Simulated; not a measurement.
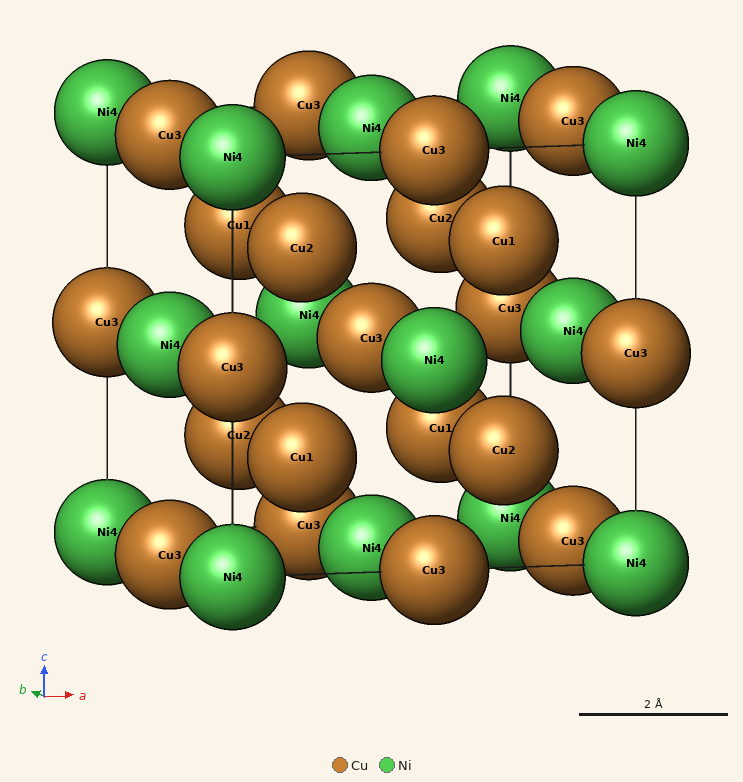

Fig. 1: The structure (spheres-only view of the cell 4 times as large as that of the calculation, set on its symmetry axes, seen slightly off an axis; atoms are numbered from 1 in the order of the input). An atom can appear more than once, as a periodic image.

## Single-point calculation, with input and output: Cu3Ni

- system: Cu3Ni (Fm-3m, 4 atoms in the cell)
- method: DFT, PBE, plane waves, PAW, no spin polarisation

The structure was made by a generator, so it may or may not be a known phase. Figures and captions count atoms from 1; the log counts them from 0 in places.

**Input file**
```yaml
crystal:
  lattice:
    - [0.0, 2.8576029789, 2.8576029789]
    - [2.8576029789, 0.0, 2.8576029789]
    - [2.8576029789, 2.8576029789, 0.0]
  atoms:
    - { symbol: Cu, position: [0.25, 0.25, 0.25] }
    - { symbol: Cu, position: [0.75, 0.75, 0.75] }
    - { symbol: Cu, position: [0.5, 0.5, 0.5] }
    - { symbol: Ni, position: [0.0, 0.0, 0.0] }
basis:
  ecutwfc: 420
  ecutrho_ratio: 4
kpoints:
  mp_grid: { grid: [14, 14, 14] }
hamiltonian:
  xc: pbe
scf:
  occupations: { method: gaussian, width: 0.1 }
  mixing: { preconditioner: kerker }
  algorithm: direct_min
output:
  forces: true
  eigenvalues: true
  stress: true
```

Launch command:
```bash
dft run input.yaml --threads 1 --pin off --max-ram 2560MiB --backend cpu --events-out ev --progress --plain --runs-dir out
```

**The program's output**
```
Engine: dft, aarch64-unknown-linux-gnu
Pseudopotentials: kind: paw
Pseudopotential: Cu, paw, valence charge 19, recommended cutoff 420 eV (normal), Cu.paw
Pseudopotential: Ni, paw, valence charge 18, recommended cutoff 420 eV (normal), Ni.paw
Functional definition: PBE
  parameter kappa = 0.804
  parameter beta = 0.06672455060314922
  exchange = pbe_x(kappa = kappa, mu = beta*pi^2/3)
  correlation = pbe_c(beta = beta)
Crystal: 4 atoms, lattice volume = 46.670 Å³
Basis set: ecut = 420 eV, 941 PW (Γ), exchange–correlation on 60×60×60 points (8 copies of the dense FFT grid, shifted against one another)
Bands: 45, of which v1, the nominal top of the filled ones, is band 38 counted from 1 (37 counted from 0)
Symmetry: 48 space group operations
Space group: Fm-3m (ITA 225), of the structure as read, at distance tolerance 3.6e-5 Å
k-points: 104 of 2744
Non-local potential: Cu, projectors of the file, l = 0: 3, l = 1: 2, l = 2: 3, l = 3: 1
Non-local potential: Ni, projectors of the file, l = 0: 3, l = 1: 2, l = 2: 3, l = 3: 1
PAW form: soft (Blöchl's): semilocal exchange-correlation on the pseudo side does not see the compensation charge
PAW one-centre angular grid: Cu, 590 points (default); XC on 64 Gauss nodes
PAW one-centre angular grid: Ni, 590 points (default); XC on 64 Gauss nodes
Initial density: superposition of atomic densities (neutral atoms: chi_scale 0, normalization atom), corrected by the library's trained network
Initial wavefunctions: pseudopotential atomic-orbital guess
Functional: x = pbe(κ = 0.804, μ = 0.2195149727645171), c = pbe(β = 0.06672455060314922)
SCF iter   1: F=—  HF=-25715.063639 eV  |F-HF|=—  |Δ(HF+E_count)|=         —  Δρ=7.77e-3  dr2=2.26e-2  ethr=1.77e-3  ⟨swp⟩=7.8  Hψ=20261  notcnv=1
SCF iter   2: F=—  HF=-25715.064193 eV  |F-HF|=—  |Δ(HF+E_count)|=   5.54e-4  Δρ=5.96e-3  dr2=1.08e-2  ethr=3.02e-5  ⟨swp⟩=3.8  Hψ=9884  notcnv=0  defer=47
iter 3 solved again at ethr=1.35e-6 eV; its pass at ethr=1.44e-5 eV (dr2=1.01e-3 eV) is discarded
SCF iter   3: F=—  HF=-25715.062435 eV  |F-HF|=—  |Δ(HF+E_count)|=   1.76e-3  Δρ=1.73e-3  dr2=1.05e-3  ethr=1.35e-6  ⟨swp⟩=2.1  Hψ=17356  notcnv=0  defer=13
SCF iter   4: F=—  HF=-25715.062291 eV  |F-HF|=—  |Δ(HF+E_count)|=   1.44e-4  Δρ=5.17e-5  dr2=9.37e-7  ethr=1.35e-6  ⟨swp⟩=2.1  Hψ=8644  notcnv=0  defer=6
SCF iter   5: F=-25715.062292 eV  HF=-25715.062292 eV  |F-HF|=6.06e-8  |Δ(HF+E_count)|=   4.00e-7  Δρ=8.56e-6  dr2=1.49e-8  ethr=1.25e-9  ⟨swp⟩=4.0  Hψ=12389  notcnv=0  defer=4
the search or the solves at the SCF's close seem to have found levels that the self-consistency loop had missed (the run counts 1). By its estimate they hold under 1e-12 electrons; where the run keeps them, the occupations were computed again with them
SCF 1 converged in 5 iterations: F = -25715.062292 eV  dr2 = 1.49e-8
  Residual-converged pass: ⟨swp⟩=3.3  Hψ=12067  notcnv=0  max |occ|·‖R‖ = 6.6e-6 eV (tolerance 6.7e-6 eV)  dr2=1.49e-8  dr2_onsite=6.69e-8  max |Δocc| = 1.2e-9
  greatest PAW one-centre occupation: 1.001 electrons in one spin orbital (limit 2), on the Ni atom at site 3 (counted from 0), in its partial waves of l = 1
```

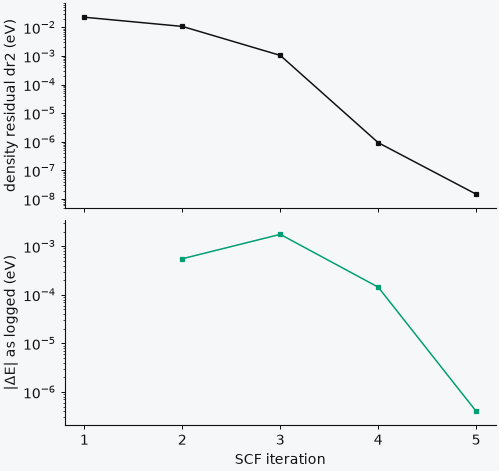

Fig. 2: Convergence of the self-consistent field: density residual dr2 and size of the energy change against the SCF iteration. The residual falls at every step.

```
SCF converged after 5 iterations
Stability not checked: this state was not tested for a lower state beside it, because a direct minimisation reached the state, and no test of it is asked (direct_minimisation; see scf.lower_state_search)
Free energy (F): -25715.062292 eV
Harris-Foulkes:  -25715.062292 eV  (|F-HF|=6.06e-8)
Internal energy: -25715.052963 eV  (E = F + TS)
E sigma→0 (E₀):  -25715.057627 eV
Entropy (-TS):   -0.009329 eV (-2.332 meV/atom)
Fermi energy:    16.777651 eV
--- Per-component energies (eV) ---
  E_band       = -1369.639536
  E_kinetic    = 1182.965759
  E_local      = -15649.462307  (includes V_loc(G=0)·N_el)
  E_nonlocal   = 1808.214047
  E_hartree    = 6814.931610
  E_xc         = -353.025788
  E_vxc        = -455.461206  (∫ρ·V_xc dr)
  E_paw        = -6621.054348  (= ΣΔE_a)
  E_vpaw       = -1885.743429  (= ΣTr[D̂ρ^β])
  E_aug_tail   = 0.001151  (compensation charges beyond the density's cutoff)
  E_ewald      = -12897.623086
  E_smearing   = -0.009329  (= −TS)
  E_closure    = 0.000000  (closes the sum)
  Σ components = -25715.062292   (vs F -25715.062292, Δ=0.00e0)
--- Forces (eV/Å), atoms counted from 1 ---
  atom   1  Cu    -0.00000000     0.00000000     0.00000000
  atom   2  Cu     0.00000000     0.00000000    -0.00000000
  atom   3  Cu     0.00000000    -0.00000000    -0.00000000
  atom   4  Ni    -0.00000000    -0.00000000     0.00000000
  max |Σ_I F_I| component: 8.10e-18 eV/Å
--- Stress (GPa, compression-positive) ---
       -0.001535       0.000000       0.000000
       -0.000000      -0.001535      -0.000000
        0.000000       0.000000      -0.001535
  P = ⅓ Tr σ = -0.0015 GPa (-0.015 kbar)
--- Band table (eV; the first three rows and the last of 104) ---
  k-point 0: bands = ["-95.7183", "-95.6309", "-95.6296", "-85.8347", "-53.0979", "-53.0979", "-53.0979", "-53.0081", "-53.0081", "-53.0081", "-52.9864", "-52.9864", "-52.9864", "-46.2468", "-46.2468", "-46.2468", "7.6413", "12.4299", "12.4299", "13.1957", "13.1957", "13.1957", "13.3656", "13.3656", "13.3656", "14.2341", "14.2341", "14.2341", "14.8787", "14.8787", "15.0296", "15.0296", "16.0243", "16.0243", "16.0243", "16.1820", "16.1820", "23.6973", "23.6973", "23.6973", "23.8665", "23.8665", "23.8665", "24.6477", "25.2636"]
  k-point 1: bands = ["-95.7182", "-95.6309", "-95.6295", "-85.8347", "-53.0981", "-53.0981", "-53.0979", "-53.0078", "-53.0078", "-53.0074", "-52.9871", "-52.9865", "-52.9865", "-46.2468", "-46.2468", "-46.2468", "7.7161", "12.4527", "12.4527", "13.1331", "13.1899", "13.1899", "13.3811", "13.3811", "13.3954", "14.2221", "14.2221", "14.2515", "14.8736", "14.8736", "15.0302", "15.0302", "15.9452", "16.0165", "16.0165", "16.1708", "16.1708", "22.1668", "23.1419", "23.1419", "24.1666", "24.5289", "24.5289", "25.2449", "25.2453"]
  k-point 2: bands = ["-95.7181", "-95.6309", "-95.6296", "-85.8347", "-53.0986", "-53.0986", "-53.0978", "-53.0070", "-53.0070", "-53.0056", "-52.9891", "-52.9868", "-52.9868", "-46.2469", "-46.2468", "-46.2468", "7.9389", "12.5195", "12.5195", "13.0307", "13.1832", "13.1832", "13.3919", "13.4156", "13.4156", "14.1838", "14.1838", "14.3025", "14.8618", "14.8618", "15.0313", "15.0313", "15.7228", "15.9894", "15.9894", "16.1437", "16.1437", "20.5996", "22.6404", "22.6404", "23.9841", "24.7148", "24.7148", "25.1034", "25.4849"]
  k-point 103: bands = ["-95.7171", "-95.6309", "-95.6307", "-85.8347", "-53.1062", "-53.0995", "-53.0955", "-53.0102", "-52.9943", "-52.9941", "-52.9934", "-52.9927", "-52.9919", "-46.2471", "-46.2470", "-46.2467", "11.9416", "12.0003", "12.0284", "12.0685", "13.4228", "13.4914", "13.7140", "13.7405", "13.7538", "13.9763", "14.0059", "14.3935", "14.7928", "14.8252", "14.8419", "15.0787", "15.2557", "15.7584", "15.7963", "16.2146", "16.3055", "16.3690", "16.6043", "16.7898", "24.5635", "24.6777", "26.2909", "26.4454", "32.5176"]
```

**Key numbers**

```tsv
quantity	value
outcome	converged
space group (tolerance 0.01 Å)	Fm-3m (225)
electrons treated	75
free energy	−25715.0623 eV
Fermi energy	16.778 eV
gap on the k-point mesh	none (metallic)
pressure	0.00 GPa
largest force (length of the vector)	under 0.001 eV/Å
hardware	1 thread of Arm Neoverse V2, 24 GiB of memory available, shared host
wall time	41 s
peak memory	0.93 GiB
```

**Notes**

Settings chosen away from the usual ones: scf.mixing.preconditioner set to kerker; scf.algorithm set to direct_min; basis.ecutrho_ratio set to 4. The run has no spin polarisation, so a magnetic state may lie lower.
